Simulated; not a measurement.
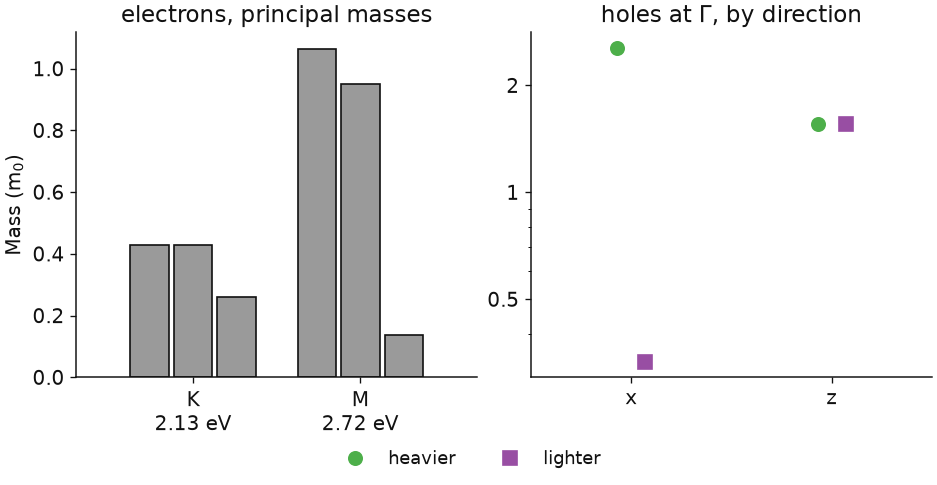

Effective masses at the band extrema of wurtzite SiC, space group P6_3mc (No. 186), 4 atoms in the cell, in a cell relaxed beforehand (a = 3.056 Å, c = 5.016 Å (hexagonal axes)), in units of the free-electron mass, from finite differences of the levels. Left, the three principal masses of each conduction valley, with its energy above the valence top; right, the masses of the bands that meet at the valence top.

Method: LDA, all-electron LAPW, no spin polarisation, no spin-orbit coupling, 8×8×4 k mesh.

What are the masses of the lowest valley?

It lies at K, 2.13 eV above the valence top, with one mass of 0.259 and two of 0.427. Its 2 equivalent valleys give a density-of-states mass N^(2/3) (m1 m2 m3)^(1/3) = 0.574.

How do the hole masses depend on direction?

Along x (in the plane) 2.55 and 0.334; along z (along c) 1.55 and 1.55.

Not shown: a further valence band at Γ, 0.114 eV under the top.

```
valley  energy (eV)  valleys     m1     m2     m3
     K         2.13        2  0.427  0.427  0.259
     M         2.72        3   1.06   0.95  0.138
```

LDA, GGA and most meta-GGA functionals understate gaps. Without spin-orbit coupling the bands that meet at the top aren't the heavy and light holes of experiment. An understated gap makes light masses too light.

Cost: the run behind this (4 atoms in its input) took 14 s on one thread of Intel Xeon 6975P-C (Granite Rapids), with a peak memory of 0.33 GiB. Command: `dft run input.yaml --threads 1 --pin off --max-ram 3072MiB --backend cpu --events-out ev --progress --plain --runs-dir out`. The host was shared, and the program was a development build.
